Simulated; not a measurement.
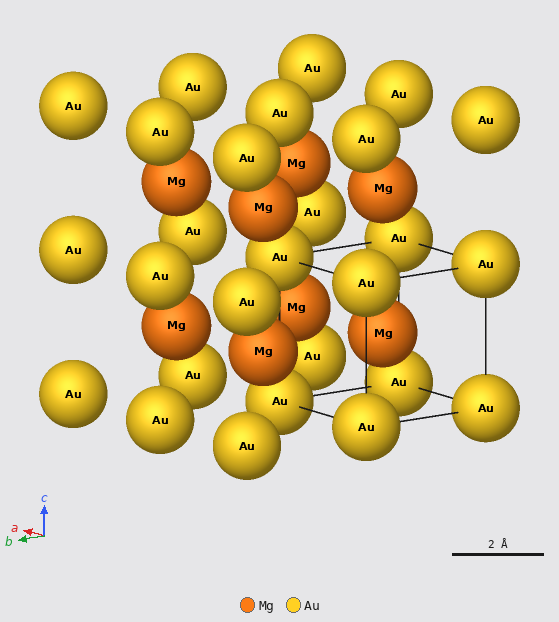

Figure 1. The structure (spheres-only view of the cell of the calculation, repeated 2 × 2 × 2, seen at an oblique angle). An atom can appear more than once, as a periodic image.

MgAu: single-point calculation

MgAu (2 atoms in the cell), computed with DFT, r2SCAN, plane waves, PAW, no spin polarisation.

The structure derives from an entry of the Crystallography Open Database.

The input
```yaml
crystal:
  lattice:
    - [3.27152752349, 0.0, 0.0]
    - [0.0, 3.27152752349, 0.0]
    - [0.0, 0.0, 3.27152752349]
  atoms:
    - { symbol: Mg, position: [0.5, 0.5, 0.5] }
    - { symbol: Au, position: [0.0, 0.0, 0.0] }
kpoints:
  mp_grid: { grid: [6, 6, 6] }
scf:
  occupations: { method: fermi_dirac, width: 0.05 }
hamiltonian:
  xc: r2scan
  pseudopotentials: { kind: paw }
output:
  forces: true
  stress: true
  eigenvalues: true
  eigenstates:
    nscf_kmesh: { grid: [16, 16, 16] }
    de_dk: true
    e_range: [-14, 14]
  optics:
    e_range: [0, 30]
    de: 0.2
    sigma: 0.2
    bands: { spectra_wanted_up_to: 30 }
    nscf_kmesh: { grid: [16, 16, 16] }
    drude_damping: 0.1
checkpoint:
  write: ck
  write_wavefunctions: false
```

Machine: 1 thread of Arm Neoverse V2, 24 GiB of memory available, shared host.

Run as:
```bash
dft run input.yaml --threads 1 --pin off --max-ram 3072MiB --backend cpu --events-out ev --progress --plain --runs-dir out
```

The program's output
```
Engine: dft, aarch64-unknown-linux-gnu
Pseudopotentials: kind: paw
Pseudopotential: Mg, paw, valence charge 10, recommended cutoff 500 eV (meta_gga), Mg.paw
Pseudopotential: Au, paw, valence charge 19, recommended cutoff 500 eV (meta_gga), Au.paw
Functional definition: r2SCAN
  parameter k0 = 0.174
  parameter k1 = 0.065
  parameter a1 = 4.9479
  exchange = r2scan_x(k0 = k0, k1 = k1, a1 = a1)
  correlation = r2scan_c
Crystal: 2 atoms, lattice volume = 35.015 Å³
Basis set: ecut = 500 eV, 895 PW (Γ), exchange–correlation on 96×96×96 points (64 copies of the dense FFT grid, shifted against one another)
Bands: 19, of which v1, the nominal top of the filled ones, is band 15 counted from 1 (14 counted from 0)
Symmetry: 48 space group operations
Space group: Pm-3m (ITA 221), of the structure as read, at distance tolerance 3.3e-5 Å
k-points: 20 of 216
Non-local potential: Mg, projectors of the file, l = 0: 3, l = 1: 2, l = 2: 1
Non-local potential: Au, projectors of the file, l = 0: 3, l = 1: 2, l = 2: 2, l = 3: 1
PAW form: soft (Blöchl's): semilocal exchange-correlation on the pseudo side does not see the compensation charge
PAW frozen core: Mg, regenerated for the run's functional (the file was generated under x = pbe(κ = 0.804, μ = 0.2195149727645171), c = pbe(β = 0.06672455060314922))
PAW frozen core: Au, regenerated for the run's functional (the file was generated under x = pbe(κ = 0.804, μ = 0.2195149727645171), c = pbe(β = 0.06672455060314922))
PAW one-centre angular grid: Mg, 302 points (default); XC on 224 Gauss nodes
PAW one-centre angular grid: Au, 590 points (default); XC on 160 Gauss nodes
Initial density: superposition of atomic densities (neutral atoms: chi_scale 0, normalization atom), corrected by the library's trained network
Initial wavefunctions: pseudopotential atomic-orbital guess
Functional: x = r2scan, c = r2scan; τ floored in thin density (d = 2e-4 eV/Å³)
SCF iter   1: F=—  HF=-15091.075078 eV  |F-HF|=—  |Δ(HF+E_count)|=         —  Δρ=1.07e-2  dr2=4.74e-2  dr2_τ=1.29e-2  ethr=1.77e-3  ⟨swp⟩=5.2  Hψ=1652  notcnv=0
preconditioner: auto → none  [insulator: Δε(μ)=0.235 eV  Ē_g=11.633 eV  σ=0.050 eV  W_gap=0.64  n_scr=6 (ndim 8)  ℏωp=22.6 eV  f_vac=0.000  D(μ)=0.63/eV (n_scr^D=0)  ε∞_Penn≈4.8]
SCF iter   2: F=—  HF=-15091.093684 eV  |F-HF|=—  |Δ(HF+E_count)|=   1.86e-2  Δρ=6.19e-3  dr2=1.13e-2  dr2_τ=3.60e-3  ethr=1.63e-4  ⟨swp⟩=2.6  Hψ=842  notcnv=0  defer=7
SCF iter   3: F=—  HF=-15091.091354 eV  |F-HF|=—  |Δ(HF+E_count)|=   2.33e-3  Δρ=1.87e-3  dr2=8.97e-4  dr2_τ=4.38e-5  ethr=3.89e-5  ⟨swp⟩=2.0  Hψ=571  notcnv=0  defer=7
SCF iter   4: F=—  HF=-15091.091482 eV  |F-HF|=—  |Δ(HF+E_count)|=   1.28e-4  Δρ=3.75e-4  dr2=4.18e-5  dr2_τ=6.21e-6  ethr=3.09e-6  ⟨swp⟩=2.4  Hψ=573  notcnv=0  defer=7
SCF iter   5: F=—  HF=-15091.091489 eV  |F-HF|=—  |Δ(HF+E_count)|=   6.93e-6  Δρ=1.07e-4  dr2=3.09e-6  dr2_τ=1.94e-7  ethr=1.44e-7  ⟨swp⟩=2.1  Hψ=508  notcnv=0  defer=7
SCF iter   6: F=—  HF=-15091.091477 eV  |F-HF|=—  |Δ(HF+E_count)|=   1.17e-5  Δρ=1.13e-5  dr2=4.80e-8  dr2_τ=4.09e-9  ethr=1.07e-8  ⟨swp⟩=2.0  Hψ=579  notcnv=0  defer=7
SCF iter   7: F=—  HF=-15091.091477 eV  |F-HF|=—  |Δ(HF+E_count)|=   9.90e-9  Δρ=2.56e-6  dr2=3.83e-9  dr2_τ=6.56e-11  ethr=1.65e-10  ⟨swp⟩=2.0  Hψ=640  notcnv=0  defer=7
SCF iter   8: F=—  HF=-15091.091477 eV  |F-HF|=—  |Δ(HF+E_count)|=   1.77e-9  Δρ=8.53e-7  dr2=4.75e-10  dr2_τ=1.47e-11  ethr=1.32e-11  ⟨swp⟩=2.0  Hψ=499  notcnv=0  defer=7
SCF iter   9: F=-15091.091477 eV  HF=-15091.091477 eV  |F-HF|=5.46e-12  |Δ(HF+E_count)|=  1.20e-10  Δρ=5.50e-8  dr2=1.17e-12  dr2_τ=7.67e-14  ethr=1.00e-12  ⟨swp⟩=5.5  Hψ=1881  notcnv=0
SCF 1 converged in 9 iterations: F = -15091.091477 eV  dr2 = 1.17e-12
  greatest PAW one-centre occupation: 1.003 electrons in one spin orbital (limit 2), on the Au atom at site 1 (counted from 0), in its partial waves of l = 0
```

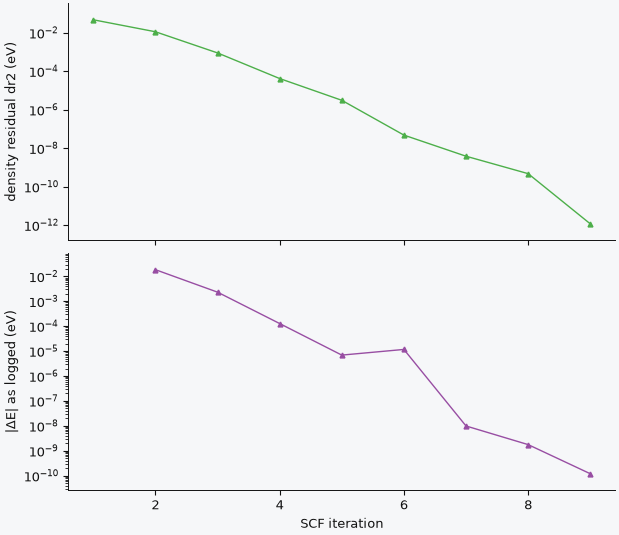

Figure 2. Convergence of the self-consistent field: density residual dr2 and size of the energy change against the SCF iteration. The residual falls at every step.

```
NSCF: frozen V_eff on 165 k-points
Optics k sum: 0 of 165 k-points
Optics k sum: 9 of 165 k-points
Optics k sum: 17 of 165 k-points
Optics k sum: 25 of 165 k-points
Optics k sum: 33 of 165 k-points
Optics k sum: 42 of 165 k-points
Optics k sum: 50 of 165 k-points
Optics k sum: 58 of 165 k-points
Optics k sum: 66 of 165 k-points
Optics k sum: 75 of 165 k-points
Optics k sum: 83 of 165 k-points
Optics k sum: 91 of 165 k-points
Optics k sum: 99 of 165 k-points
Optics k sum: 108 of 165 k-points
Optics k sum: 116 of 165 k-points
Optics k sum: 124 of 165 k-points
Optics k sum: 132 of 165 k-points
Optics k sum: 141 of 165 k-points
Optics k sum: 149 of 165 k-points
Optics k sum: 157 of 165 k-points
Optics k sum: 165 of 165 k-points
Optics k sum: 0 of 165 k-points
Optics k sum: 9 of 165 k-points
Optics k sum: 17 of 165 k-points
Optics k sum: 25 of 165 k-points
Optics k sum: 33 of 165 k-points
Optics k sum: 42 of 165 k-points
Optics k sum: 50 of 165 k-points
Optics k sum: 58 of 165 k-points
Optics k sum: 66 of 165 k-points
Optics k sum: 75 of 165 k-points
Optics k sum: 83 of 165 k-points
Optics k sum: 91 of 165 k-points
Optics k sum: 99 of 165 k-points
Optics k sum: 108 of 165 k-points
Optics k sum: 116 of 165 k-points
Optics k sum: 124 of 165 k-points
Optics k sum: 132 of 165 k-points
Optics k sum: 141 of 165 k-points
Optics k sum: 149 of 165 k-points
Optics k sum: 157 of 165 k-points
Optics k sum: 165 of 165 k-points
Optics k sum: 0 of 165 k-points
Optics k sum: 9 of 165 k-points
Optics k sum: 17 of 165 k-points
Optics k sum: 25 of 165 k-points
Optics k sum: 33 of 165 k-points
Optics k sum: 42 of 165 k-points
Optics k sum: 50 of 165 k-points
Optics k sum: 58 of 165 k-points
Optics k sum: 66 of 165 k-points
Optics k sum: 75 of 165 k-points
Optics k sum: 83 of 165 k-points
Optics k sum: 91 of 165 k-points
Optics k sum: 99 of 165 k-points
Optics k sum: 108 of 165 k-points
Optics k sum: 116 of 165 k-points
Optics k sum: 124 of 165 k-points
Optics k sum: 132 of 165 k-points
Optics k sum: 141 of 165 k-points
Optics k sum: 149 of 165 k-points
Optics k sum: 157 of 165 k-points
Optics k sum: 165 of 165 k-points
NSCF: frozen V_eff on 165 k-points
output.optics: what the bands over the 49 summed would add to eps1, eps2 and the energy-loss function is held between a lower and an upper bound (4 Lanczos steps). eps1, eps2 and their loss function (loss_summed_bands) are given on every row as the summed bands alone make them. Along an axis, on a row where the two bounds hold the loss function to about 1 % of the greater of itself and 0.5 % of |1/eps|, its cell (loss_completed) is given, with the completed eps1 and eps2 that it is formed of (a cell that is left empty reads nan in the table and null in the record). The two bounds hold it so along every axis on all 150 rows up to 30.000 eV. The run works to bound the rows up to 30.000 eV and no higher ones: a peak of the loss function over that energy may be left empty with no warning. To have the run work for it, set output.optics.bands.spectra_wanted_up_to to a higher energy. perfect_screening_sum, loss_f_sum_n_eff and, beside carriers, perfect_screening_limit are those of loss_summed_bands: over the bounded function the two sums would run over rows that are not all bounded, and lack what the bands left out lay past the top of the energy grid. Bounded is said of the bands left out alone, which are those that the basis at basis.ecutwfc holds: it says nothing of that cutoff, of the k-point mesh, of what the sum inside its cells errs by (eps2_relative_error), of the factors of all_electron_strengths, nor of how far the SCF is converged. The bands left out are taken at the k-points, and what their mean over the points' cells stands off that by is in neither bound: the run's estimate of it, which the test of a row counts in, is 0.01 % of |eps| at the most among the values given; where the mean stood off by over 0.5 % the points' spread read 0.1 to 3 times that
SCF converged after 9 iterations
Free energy (F): -15091.091477 eV
Harris-Foulkes:  -15091.091477 eV  (|F-HF|=5.46e-12)
Internal energy: -15091.085594 eV  (E = F + TS)
E sigma→0 (E₀):  -15091.088536 eV
Entropy (-TS):   -0.005884 eV (-2.942 meV/atom)
Fermi energy:    14.140354 eV
--- Per-component energies (eV) ---
  E_band       = -647.373440
  E_kinetic    = 681.668232
  E_local      = -3482.694406  (includes V_loc(G=0)·N_el)
  E_nonlocal   = 168.464325
  E_hartree    = 1363.627497
  E_xc         = -246.665329
  E_vxc        = -349.615998  (∫ρ·V_xc dr)
  E_paw        = -10026.064751  (= ΣΔE_a)
  E_vpaw       = -417.042023  (= ΣTr[D̂ρ^β])
  E_aug_tail   = 0.000703  (compensation charges beyond the density's cutoff)
  E_vtau       = 24.590750  (kinetic-family band-sum trace: ∫τ·v_τ [+ j·A + Jᵃ·Aᵃ] dr)
  E_ewald      = -3549.219333
  E_core_change = -0.202532  (= ΣΔE_core)
  E_smearing   = -0.005884  (= −TS)
  E_closure    = 0.000000  (closes the sum)
  Σ components = -15091.091477   (vs F -15091.091477, Δ=0.00e0)
--- Forces (eV/Å), atoms counted from 1 ---
  atom   1  Mg     0.00000000    -0.00000000    -0.00000000
  atom   2  Au     0.00000000     0.00000000     0.00000000
  max |Σ_I F_I| component: 1.01e-28 eV/Å
--- Stress (GPa, compression-positive) ---
        0.365743      -0.000000      -0.000000
       -0.000000       0.365743       0.000000
        0.000000       0.000000       0.365743
  P = ⅓ Tr σ = 0.3657 GPa (3.657 kbar)
--- Band table (eV; the first three rows and the last of 20) ---
  k-point 0: bands = ["-94.2561", "-64.7308", "-45.0727", "-45.0727", "-45.0727", "-29.8280", "-29.8280", "-29.8280", "4.5616", "7.9958", "7.9958", "9.8066", "9.8066", "9.8066", "19.8074", "19.8074", "19.8074", "23.3981", "23.3981"]
  k-point 1: bands = ["-94.2560", "-64.7306", "-45.0796", "-45.0722", "-45.0722", "-29.8317", "-29.8279", "-29.8279", "5.0170", "8.0673", "8.2095", "9.6098", "9.6098", "9.8289", "17.0362", "20.4134", "20.4134", "23.0304", "24.4295"]
  k-point 2: bands = ["-94.2557", "-64.7302", "-45.0933", "-45.0711", "-45.0711", "-29.8390", "-29.8275", "-29.8275", "6.1498", "8.2157", "8.8301", "9.2518", "9.2518", "9.8739", "13.5217", "21.8823", "21.8823", "22.3111", "25.2832"]
  k-point 19: bands = ["-94.2544", "-64.7287", "-45.0955", "-45.0955", "-45.0955", "-29.8398", "-29.8398", "-29.8398", "7.8793", "7.8793", "7.8793", "10.5994", "10.5994", "16.1153", "16.1153", "16.1153", "16.7425", "19.6924", "20.4819"]
--- Fermi surface from the table of eigenstates, both spin states counted (twice the sheets' area in a run without spin) ---
  How far the three rows differ hints at the mesh's error and does not bound it.
  reading                E - E_F (eV)   area (Å⁻²)  resistivity times mean free path along x, y, z (Ω·m²), under one mean free path over the surface
  by tetrahedra               -0.0812       34.191  8.9414e-16  8.9414e-16  8.9414e-16
  by the states' slopes       -0.0913       33.756  9.0566e-16  9.0566e-16  9.0566e-16
  on every second point       -0.0841       32.116  9.5190e-16  9.5190e-16  9.5190e-16
```

Summary

| quantity | value |
| --- | --- |
| outcome | converged |
| space group (tolerance 0.01 Å) | Pm-3m (221) |
| electrons treated | 29 |
| free energy | −15091.0915 eV |
| Fermi energy | 14.140 eV |
| pressure | 0.37 GPa |
| largest force (length of the vector) | under 0.001 eV/Å |
| wall time | 2.2 min |
| peak memory | 1.1 GiB |

Settings chosen away from the usual ones: kpoints.mp_grid.grid = [6, 6, 6]. These settings are looser than, or depart from, a standard set-up, so the numbers are not reference values for this system. Warnings of the run: the optical spectrum is taken on partly filled bands. Spin–orbit coupling is left out, which matters for Au.
